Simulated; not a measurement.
# Rb: a line through a two-coordinate scan

How does the energy of Rb (Cmcm, No. 63; 2 atoms in the cell) vary with volume per atom, at stretch along c over the lengths across it = 1.000?

Method: DFT PBE+D3(BJ), scalar-relativistic, plane waves, PAW.

17 further runs of the same task are left out: 17 set aside as unsound or not needed.

## (1) The structure to begin with

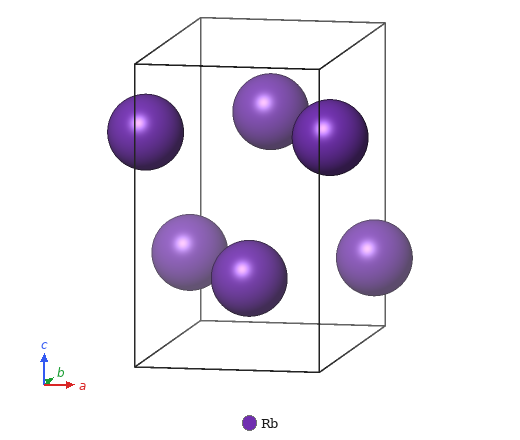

Start, viewed slightly off an axis; rubidium purple. The cell drawn here is the conventional one.

Structure file:

```cif
data_structure
_symmetry_space_group_name_H-M 'Cmcm'
_symmetry_Int_Tables_number 63
_cell_length_a 4.9480
_cell_length_b 8.6595
_cell_length_c 8.0429
_cell_angle_alpha 90.000
_cell_angle_beta 90.000
_cell_angle_gamma 90.000
_cell_volume 344.62
loop_
_atom_site_label
_atom_site_type_symbol
_atom_site_symmetry_multiplicity
_atom_site_Wyckoff_symbol
_atom_site_fract_x
_atom_site_fract_y
_atom_site_fract_z
_atom_site_occupancy
Rb1 Rb 4 c 0.00000 0.16400 0.25000 1
```

It goes back to an entry of the Materials Project, which need not be the stable form.

It is the result of an earlier relaxation at this level (volume 86.15 Å³/atom; gap on the mesh: none (metal)).

## (2) The scan

The energy is mapped over volume and the cell's shape.

- volume per atom: 7 values from 79.26 to 93.05 Å³
- stretch along c over the lengths across it, relative to the relaxed cell: 7 values from 0.834 to 1.200

Nothing else is relaxed (fractional coordinates fixed). Energies count from the relaxed crystal. Points are written as (first, second).

## (3) The run at (79.26 Å³, 1.000)

Contents of input.yaml:

```yaml
crystal:
  lattice:
    - [2.4061975185, -4.2110739487, 0.0]
    - [2.4061975185, 4.2110739487, 0.0]
    - [0.0, 0.0, 7.8224155651]
  atoms:
    - { symbol: Rb, position: [0.8359965595, 0.1640034405, 0.75] }
    - { symbol: Rb, position: [0.1640034405, 0.8359965595, 0.25] }
basis:
  ecutwfc: 420
kpoints:
  mp_grid: { grid: [12, 12, 6] }
hamiltonian:
  xc: pbe
  dispersion: d3bj
scf:
  occupations: { method: gaussian, width: 0.15 }
output:
  forces: true
  stress: true
  eigenvalues: true
```

Command:

```console
$ dft run input.yaml --threads 1 --pin off --max-ram 2048MiB --backend cpu --events-out ev --progress --plain --runs-dir out
```

Standard output, shortened:

```text
Warning: RAYON_NUM_THREADS=1 ignored (pool sized by the plan → 1); use --threads N
[...]
Pseudopotentials: kind: paw
Pseudopotential: Rb, paw, valence charge 9, recommended cutoff 420 eV (normal), Rb.paw
Functional definition: PBE
[...]
Crystal: 2 atoms, lattice volume = 158.524 Å³
Basis set: ecut = 420 eV, 3065 PW (Γ), exchange–correlation on 72×72×108 points (8 copies of the dense FFT grid, shifted against one another)
Bands: 13, of which v1, the nominal top of the filled ones, is band 9 counted from 1 (8 counted from 0)
Symmetry: 8 space group operations
Space group: Cmcm (ITA 63), of the structure as read, at distance tolerance 5.4e-5 Å
k-points: 172 of 864
[...]
SCF iter   1: F=—  HF=-6534.907712 eV  |F-HF|=—  |Δ(HF+E_count)|=         —  Δρ=2.10e-4  dr2=1.23e-4  ethr=1.77e-3  ⟨swp⟩=7.1  Hψ=14658  notcnv=0
[...]
SCF iter   6: F=-6534.908392 eV  HF=-6534.908392 eV  |F-HF|=5.46e-10  |Δ(HF+E_count)|=   6.54e-8  Δρ=2.36e-6  dr2=9.54e-9  ethr=5.56e-10  ⟨swp⟩=6.8  Hψ=12303  notcnv=0
[...]
SCF converged after 6 iterations
Free energy (F): -6534.908392 eV
[...]
E sigma→0 (E₀):  -6534.898775 eV
Entropy (-TS):   -0.019235 eV (-9.617 meV/atom)
Fermi energy:    2.557930 eV
[...]
--- Forces (eV/Å), atoms counted from 1 ---
  atom   1  Rb     0.00000000     0.00045119     0.00000000
  atom   2  Rb     0.00000000    -0.00045119     0.00000000
[...]
--- Stress (GPa, compression-positive) ---
        0.288148       0.000000       0.000000
        0.000000       0.272535       0.000000
        0.000000       0.000000       0.314614
  P = ⅓ Tr σ = 0.2918 GPa (2.918 kbar)
--- Band table (eV; the first three rows and the last of 172) ---
  k-point 0: bands = ["-26.2710", "-26.2632", "-10.4518", "-10.3211", "-10.3179", "-10.2983", "-10.2978", "-10.2961", "0.4027", "2.6901", "3.3511", "6.0690", "6.1757"]
[...]
```

Run time: 14 s. Hardware: 1 thread of Arm Neoverse V2, shared host; peak memory 0.56 GiB.

On the map this point reads 5.7 meV/atom.

## (4) Grid point (81.56 Å³, 1.000)

Changes to input.yaml since step 3:

```diff
@@ -2,5 +2,5 @@
   lattice:
-    - [2.4061975185, -4.2110739487, 0.0]
-    - [2.4061975185, 4.2110739487, 0.0]
-    - [0.0, 0.0, 7.8224155651]
+    - [2.4292202707, -4.2513659494, 0.0]
+    - [2.4292202707, 4.2513659494, 0.0]
+    - [0.0, 0.0, 7.8972612641]
   atoms:
```

Command:

```console
$ dft run input.yaml --threads 1 --pin off --max-ram 2048MiB --backend cpu --events-out ev --progress --plain --runs-dir out
```

Standard output, shortened:

```text
[...]
SCF converged after 6 iterations
Free energy (F): -6534.915109 eV
[...]
E sigma→0 (E₀):  -6534.905464 eV
Entropy (-TS):   -0.019291 eV (-9.645 meV/atom)
Fermi energy:    2.421322 eV
[...]
--- Forces (eV/Å), atoms counted from 1 ---
  atom   1  Rb    -0.00000000     0.00048830    -0.00000000
  atom   2  Rb     0.00000000    -0.00048830     0.00000000
[...]
--- Stress (GPa, compression-positive) ---
        0.175885      -0.000000      -0.000000
       -0.000000       0.160768      -0.000000
       -0.000000      -0.000000       0.200732
  P = ⅓ Tr σ = 0.1791 GPa (1.791 kbar)
--- Band table (eV; the first three rows and the last of 172) ---
  k-point 0: bands = ["-26.4171", "-26.4103", "-10.5881", "-10.4696", "-10.4667", "-10.4487", "-10.4483", "-10.4467", "0.3065", "2.5620", "3.1912", "5.9133", "6.0178"]
[...]
```

Run time: 14 s. Hardware: 1 thread of Arm Neoverse V2, shared host; peak memory 0.57 GiB.

Energy on the map's scale: 2.3 meV/atom.

## (5) A run with other settings

Changes to input.yaml since step 4:

```diff
@@ -15,7 +15,9 @@
   dispersion: d3bj
+  hubbard: { sites: [{ species: Rb, l: f, u_eff: 30.0 }] }
 scf:
   occupations: { method: gaussian, width: 0.15 }
+  max_iter: 75
 output:
   forces: true
+  eigenvalues: true
   stress: true
-  eigenvalues: true
```

Command:

```console
$ dft run input.yaml --threads 1 --pin off --max-ram 2048MiB --backend cpu --events-out ev --progress --plain --runs-dir out
```

Standard output:

```text
Error: inconsistent input (hamiltonian.hubbard.sites[].l, hamiltonian.hubbard.sites[].shell): the file of Rb doesn't list 4f, and it can't be added: PBE doesn't bind the shell 4f of the free atom, whose level lies at +0.84 eV. Type an atom or ion with it (hamiltonian.pseudopotentials.projection_atoms), take another file or name another shell
```

Wall time 0.09 s (1 thread of Arm Neoverse V2, shared host); peak memory 0.071 GiB.

## (6) What went wrong

Nothing was computed: the input was turned down at the start. It says: «inconsistent input (hamiltonian.hubbard.sites[].l, hamiltonian.hubbard.sites[].shell): the file of Rb doesn't list 4f, and it can't be added: PBE doesn't bind the shell 4f of the free atom, whose level lies at +0.84 eV ...»

In the input, hamiltonian.hubbard.sites is [{species: Rb, l: f, u_eff: 30.0}]. U was placed on a shell that is absent, full or empty, where it has nothing to correct.

Fix: delete hamiltonian.hubbard.sites.

## (7) Point (83.86 Å³, 1.000)

Changes to input.yaml since step 4:

```diff
@@ -2,5 +2,5 @@
   lattice:
-    - [2.4292202707, -4.2513659494, 0.0]
-    - [2.4292202707, 4.2513659494, 0.0]
-    - [0.0, 0.0, 7.8972612641]
+    - [2.451814711, -4.2909083635, 0.0]
+    - [2.451814711, 4.2909083635, 0.0]
+    - [0.0, 0.0, 7.9707145445]
   atoms:
```

Command:

```console
$ dft run input.yaml --threads 1 --pin off --max-ram 2048MiB --backend cpu --events-out ev --progress --plain --runs-dir out
```

Standard output, shortened:

```text
[...]
SCF converged after 6 iterations
Free energy (F): -6534.918793 eV
[...]
E sigma→0 (E₀):  -6534.909104 eV
Entropy (-TS):   -0.019378 eV (-9.689 meV/atom)
Fermi energy:    2.292482 eV
[...]
--- Forces (eV/Å), atoms counted from 1 ---
  atom   1  Rb     0.00000000     0.00052551     0.00000000
  atom   2  Rb     0.00000000    -0.00052551     0.00000000
[...]
--- Stress (GPa, compression-positive) ---
        0.076984       0.000000       0.000000
        0.000000       0.062356       0.000000
        0.000000       0.000000       0.100203
  P = ⅓ Tr σ = 0.0798 GPa (0.798 kbar)
--- Band table (eV; the first three rows and the last of 172) ---
  k-point 0: bands = ["-26.5564", "-26.5505", "-10.7186", "-10.6109", "-10.6083", "-10.5918", "-10.5915", "-10.5900", "0.2165", "2.4405", "3.0412", "5.7651", "5.8676"]
[...]
```

Run time: 15 s. Hardware: 1 thread of Arm Neoverse V2, shared host; peak memory 0.58 GiB.

Energy on the map's scale: 0.5 meV/atom.

## (8) Changed: mp_grid.grid [15, 15, 8], accuracy low, ecutwfc left out

Changes to input.yaml since step 7:

```diff
@@ -8,6 +8,4 @@
     - { symbol: Rb, position: [0.1640034405, 0.8359965595, 0.25] }
-basis:
-  ecutwfc: 420
 kpoints:
-  mp_grid: { grid: [12, 12, 6] }
+  mp_grid: { grid: [15, 15, 8] }
 hamiltonian:
@@ -19,3 +17,4 @@
   forces: true
+  eigenvalues: true
   stress: true
-  eigenvalues: true
+accuracy: low
```

Command:

```console
$ dft run input.yaml --threads 1 --pin off --max-ram 2048MiB --backend cpu --events-out ev --progress --plain --runs-dir out
```

Standard output, shortened:

```text
Warning: RAYON_NUM_THREADS=1 ignored (pool sized by the plan → 1); use --threads N
[...]
[... 3 set-up lines as earlier in the session ...]
[...]
Crystal: 2 atoms, lattice volume = 167.712 Å³
Basis set: ecut = 420 eV, 3301 PW (Γ), exchange–correlation on 72×72×108 points (8 copies of the dense FFT grid, shifted against one another)
Bands: 13, of which v1, the nominal top of the filled ones, is band 9 counted from 1 (8 counted from 0)
[... 1 set-up line as earlier in the session ...]
Space group: Cmcm (ITA 63), of the structure as read, at distance tolerance 5.5e-5 Å
k-points: 320 of 1800
[...]
SCF iter   1: F=—  HF=-6534.917137 eV  |F-HF|=—  |Δ(HF+E_count)|=         —  Δρ=2.24e-4  dr2=1.77e-4  ethr=1.77e-3  ⟨swp⟩=7.2  Hψ=27334  notcnv=0
[...]
SCF iter   6: F=-6534.917957 eV  HF=-6534.917957 eV  |F-HF|=1.97e-8  |Δ(HF+E_count)|=   8.32e-8  Δρ=5.28e-6  dr2=7.20e-8  ethr=5.56e-10  ⟨swp⟩=4.3  Hψ=21561  notcnv=0
[...]
SCF converged after 6 iterations
Free energy (F): -6534.917957 eV
[...]
E sigma→0 (E₀):  -6534.907523 eV
Entropy (-TS):   -0.020868 eV (-10.434 meV/atom)
Fermi energy:    2.304460 eV
[...]
--- Forces (eV/Å), atoms counted from 1 ---
  atom   1  Rb     0.00000000     0.00056672     0.00000000
  atom   2  Rb     0.00000000    -0.00056672     0.00000000
[...]
--- Stress (GPa, compression-positive) ---
        0.075441       0.000000       0.000000
        0.000000       0.065594       0.000000
        0.000000       0.000000       0.099998
  P = ⅓ Tr σ = 0.0803 GPa (0.803 kbar)
--- Band table (eV; the first three rows and the last of 320) ---
  k-point 0: bands = ["-26.5563", "-26.5504", "-10.7184", "-10.6108", "-10.6082", "-10.5917", "-10.5914", "-10.5898", "0.2165", "2.4405", "3.0412", "5.7652", "5.8676"]
[...]
```

It took 27 s on 1 thread of Arm Neoverse V2, shared host; peak memory 0.8 GiB.

```tsv
run	ending	energy change	pressure (GPa)	gap (eV)	force (eV/Å)	cycles	time
step 7	converged	0	0.1	0.00	0.00	6	15 s
variant	converged	+0.4 meV/atom	0.1	0.00	0.00	6	27 s
```

Changing the k-point mesh and accuracy level hardly moves the energy: +0.4 meV/atom. Cost: 27 s against 15 s.

## (9) Grid point (88.45 Å³, 1.000)

Changes to input.yaml since step 7:

```diff
@@ -2,5 +2,5 @@
   lattice:
-    - [2.451814711, -4.2909083635, 0.0]
-    - [2.451814711, 4.2909083635, 0.0]
-    - [0.0, 0.0, 7.9707145445]
+    - [2.4958042206, -4.3678941789, 0.0]
+    - [2.4958042206, 4.3678941789, 0.0]
+    - [0.0, 0.0, 8.1137220167]
   atoms:
```

Command:

```console
$ dft run input.yaml --threads 1 --pin off --max-ram 2048MiB --backend cpu --events-out ev --progress --plain --runs-dir out
```

Standard output, shortened:

```text
Warning: RAYON_NUM_THREADS=1 ignored (pool sized by the plan → 1); use --threads N
[...]
[... 3 set-up lines as earlier in the session ...]
[...]
Crystal: 2 atoms, lattice volume = 176.902 Å³
Basis set: ecut = 420 eV, 3457 PW (Γ), exchange–correlation on 72×72×120 points (8 copies of the dense FFT grid, shifted against one another)
Bands: 13, of which v1, the nominal top of the filled ones, is band 9 counted from 1 (8 counted from 0)
[... 1 set-up line as earlier in the session ...]
Space group: Cmcm (ITA 63), of the structure as read, at distance tolerance 5.6e-5 Å
k-points: 172 of 864
[...]
SCF iter   1: F=—  HF=-6534.917621 eV  |F-HF|=—  |Δ(HF+E_count)|=         —  Δρ=2.26e-4  dr2=1.99e-4  ethr=1.77e-3  ⟨swp⟩=7.2  Hψ=14695  notcnv=0
[...]
SCF iter   6: F=-6534.918448 eV  HF=-6534.918448 eV  |F-HF|=7.86e-9  |Δ(HF+E_count)|=   2.07e-8  Δρ=6.34e-6  dr2=9.22e-8  ethr=5.56e-10  ⟨swp⟩=4.9  Hψ=12234  notcnv=0
[...]
SCF converged after 6 iterations
Free energy (F): -6534.918448 eV
[...]
E sigma→0 (E₀):  -6534.908636 eV
Entropy (-TS):   -0.019624 eV (-9.812 meV/atom)
Fermi energy:    2.055610 eV
[...]
--- Forces (eV/Å), atoms counted from 1 ---
  atom   1  Rb     0.00000000     0.00059982     0.00000000
  atom   2  Rb     0.00000000    -0.00059982     0.00000000
[...]
--- Stress (GPa, compression-positive) ---
       -0.087179       0.000000       0.000000
        0.000000      -0.100845       0.000000
        0.000000       0.000000      -0.067211
  P = ⅓ Tr σ = -0.0851 GPa (-0.851 kbar)
--- Band table (eV; the first three rows and the last of 172) ---
  k-point 0: bands = ["-26.8168", "-26.8123", "-10.9636", "-10.8744", "-10.8722", "-10.8583", "-10.8581", "-10.8567", "0.0528", "2.2155", "2.7672", "5.4892", "5.5878"]
[...]
```

It took 16 s on 1 thread of Arm Neoverse V2, shared host; peak memory 0.6 GiB.

That is 0.7 meV/atom from the zero.

## (10) Grid point (90.75 Å³, 1.000)

Changes to input.yaml since step 9:

```diff
@@ -2,5 +2,5 @@
   lattice:
-    - [2.4958042206, -4.3678941789, 0.0]
-    - [2.4958042206, 4.3678941789, 0.0]
-    - [0.0, 0.0, 8.1137220167]
+    - [2.5172337642, -4.4053979134, 0.0]
+    - [2.5172337642, 4.4053979134, 0.0]
+    - [0.0, 0.0, 8.1833882824]
   atoms:
```

Command:

```console
$ dft run input.yaml --threads 1 --pin off --max-ram 2048MiB --backend cpu --events-out ev --progress --plain --runs-dir out
```

Standard output, shortened:

```text
Warning: RAYON_NUM_THREADS=1 ignored (pool sized by the plan → 1); use --threads N
[...]
[... 3 set-up lines as earlier in the session ...]
[...]
Crystal: 2 atoms, lattice volume = 181.498 Å³
Basis set: ecut = 420 eV, 3561 PW (Γ), exchange–correlation on 72×72×120 points (8 copies of the dense FFT grid, shifted against one another)
Bands: 13, of which v1, the nominal top of the filled ones, is band 9 counted from 1 (8 counted from 0)
[... 1 set-up line as earlier in the session ...]
Space group: Cmcm (ITA 63), of the structure as read, at distance tolerance 5.7e-5 Å
k-points: 172 of 864
[...]
SCF iter   1: F=—  HF=-6534.914078 eV  |F-HF|=—  |Δ(HF+E_count)|=         —  Δρ=2.30e-4  dr2=2.17e-4  ethr=1.77e-3  ⟨swp⟩=7.2  Hψ=14719  notcnv=0
[...]
SCF iter   7: F=-6534.915008 eV  HF=-6534.915008 eV  |F-HF|=2.40e-9  |Δ(HF+E_count)|=  6.05e-10  Δρ=9.80e-7  dr2=3.25e-9  ethr=5.56e-10  ⟨swp⟩=5.4  Hψ=10975  notcnv=0
[...]
SCF converged after 7 iterations
Free energy (F): -6534.915008 eV
[...]
E sigma→0 (E₀):  -6534.905120 eV
Entropy (-TS):   -0.019775 eV (-9.887 meV/atom)
Fermi energy:    1.946440 eV
[...]
--- Forces (eV/Å), atoms counted from 1 ---
  atom   1  Rb     0.00000000     0.00063345     0.00000000
  atom   2  Rb     0.00000000    -0.00063345     0.00000000
[...]
--- Stress (GPa, compression-positive) ---
       -0.155109       0.000000       0.000000
        0.000000      -0.168312       0.000000
        0.000000       0.000000      -0.136741
  P = ⅓ Tr σ = -0.1534 GPa (-1.534 kbar)
--- Band table (eV; the first three rows and the last of 172) ---
  k-point 0: bands = ["-26.9389", "-26.9349", "-11.0790", "-10.9976", "-10.9956", "-10.9829", "-10.9826", "-10.9813", "-0.0219", "2.1109", "2.6417", "5.3605", "5.4572"]
[...]
```

It took 16 s on 1 thread of Arm Neoverse V2, shared host; peak memory 0.61 GiB.

Energy on the map's scale: 2.4 meV/atom.

## (11) Grid point (93.05 Å³, 1.000)

Changes to input.yaml since step 10:

```diff
@@ -2,5 +2,5 @@
   lattice:
-    - [2.5172337642, -4.4053979134, 0.0]
-    - [2.5172337642, 4.4053979134, 0.0]
-    - [0.0, 0.0, 8.1833882824]
+    - [2.5382954326, -4.4422578313, 0.0]
+    - [2.5382954326, 4.4422578313, 0.0]
+    - [0.0, 0.0, 8.2518586059]
   atoms:
@@ -21 +21,5 @@
   eigenvalues: true
+  write_density: true
+  write_potential: true
+  elf: true
+  volumetric_format: npy
```

Command:

```console
$ dft run input.yaml --threads 1 --pin off --max-ram 2048MiB --backend cpu --events-out ev --progress --plain --runs-dir out
```

Standard output, shortened:

```text
Warning: RAYON_NUM_THREADS=1 ignored (pool sized by the plan → 1); use --threads N
[...]
[... 3 set-up lines as earlier in the session ...]
[...]
Crystal: 2 atoms, lattice volume = 186.092 Å³
Basis set: ecut = 420 eV, 3669 PW (Γ), exchange–correlation on 72×72×120 points (8 copies of the dense FFT grid, shifted against one another)
Bands: 13, of which v1, the nominal top of the filled ones, is band 9 counted from 1 (8 counted from 0)
[... 2 set-up lines as earlier in the session ...]
k-points: 172 of 864
[...]
SCF iter   1: F=—  HF=-6534.908846 eV  |F-HF|=—  |Δ(HF+E_count)|=         —  Δρ=2.32e-4  dr2=2.32e-4  ethr=1.77e-3  ⟨swp⟩=7.2  Hψ=14726  notcnv=0
[...]
SCF iter   7: F=-6534.909727 eV  HF=-6534.909727 eV  |F-HF|=2.43e-9  |Δ(HF+E_count)|=   5.35e-9  Δρ=9.34e-7  dr2=3.23e-9  ethr=5.56e-10  ⟨swp⟩=9.7  Hψ=16123  notcnv=0
[...]
SCF converged after 7 iterations
Free energy (F): -6534.909727 eV
[...]
E sigma→0 (E₀):  -6534.899756 eV
Entropy (-TS):   -0.019941 eV (-9.971 meV/atom)
Fermi energy:    1.843040 eV
[...]
--- Forces (eV/Å), atoms counted from 1 ---
  atom   1  Rb     0.00000000     0.00066552     0.00000000
  atom   2  Rb     0.00000000    -0.00066552     0.00000000
[...]
--- Stress (GPa, compression-positive) ---
       -0.215083       0.000000       0.000000
        0.000000      -0.227835       0.000000
        0.000000       0.000000      -0.198278
  P = ⅓ Tr σ = -0.2137 GPa (-2.137 kbar)
--- Band table (eV; the first three rows and the last of 172) ---
  k-point 0: bands = ["-27.0555", "-27.0520", "-11.1896", "-11.1152", "-11.1134", "-11.1017", "-11.1014", "-11.1002", "-0.0921", "2.0114", "2.5234", "5.2375", "5.3325"]
[...]
```

It took 25 s on 1 thread of Arm Neoverse V2, shared host; peak memory 0.61 GiB.

Axes a, b and c in the maps are those of this run's conventional cell (a, b, c = 5.077, 8.885, 8.252 Å).

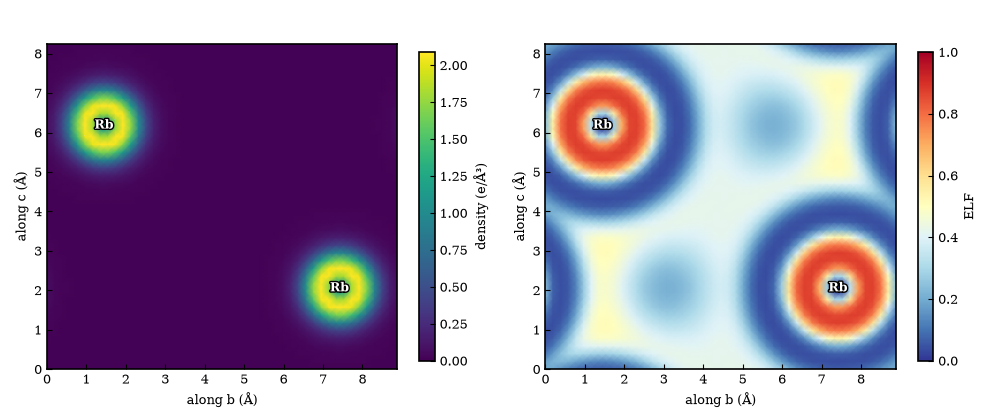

Density (left) and ELF (right) in a lattice plane of the grid's cell (edges 8.88 and 8.25 Å, at 0.000 of the third edge), which holds Rb. Only atoms in the plane are labelled. Both are smooth fields of the valence electrons: close to the nuclei they are not physical.

That is 5.0 meV/atom from the zero.

## (12) What came out

```
volume per atom (Å³)  step  energy (meV/atom)  slope (meV/atom per Å³)  pressure (GPa)
               79.26     3                5.7                    −1.82            0.29
               81.56     4                2.3                    −1.12            0.18
               83.86     7                0.5                    −0.50            0.08
               86.15     –                0.0                     0.05           −0.01
               88.45     9                0.7                     0.53           −0.09
               90.75    10                2.4                     0.95           −0.15
               93.05    11                5.0                     1.33           −0.21
```

Energies count from the relaxed crystal. Rows without a step come from runs not printed here or follow by symmetry. Slopes come from the forces (and the stress, where the cell changes), not from differences of energies.

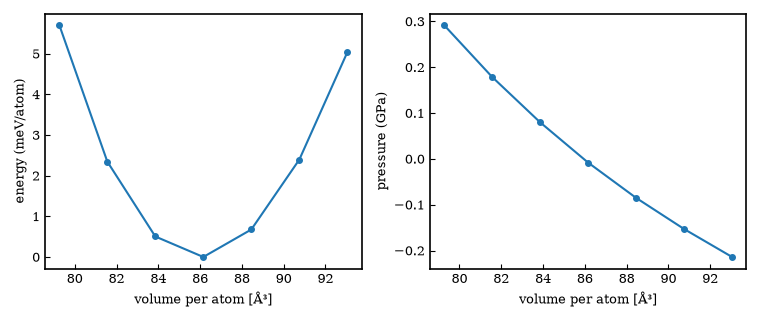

Energy and pressure along the line.

```tsv
run	outcome
step 5, run with hubbard.sites [{species: Rb, l: f, u_eff: 30.0}] (against step 4)	refused
step 8, run with mp_grid.grid [15, 15, 8], accuracy low, ecutwfc left out (against step 7)	+0.4 meV/atom
```

Along the line the energy is lowest at 86.15 Å³, 0.0 meV/atom from the zero. Energies and slopes round the minimum, fitted together, put the minimum at 85.935 Å³, with a curvature of about 0.23 meV/atom per (Å³)². V·d²E/dV² there is about 3.1 GPa, a bulk modulus under this line's constraint. The highest point computed, at 79.26 Å³, lies 5.7 meV/atom above the lowest. This is one cut through a surface in two coordinates; it holds the lowest point sampled, which need not be a minimum. A rigid map gives upper bounds: relaxing the other coordinates can only lower a point.
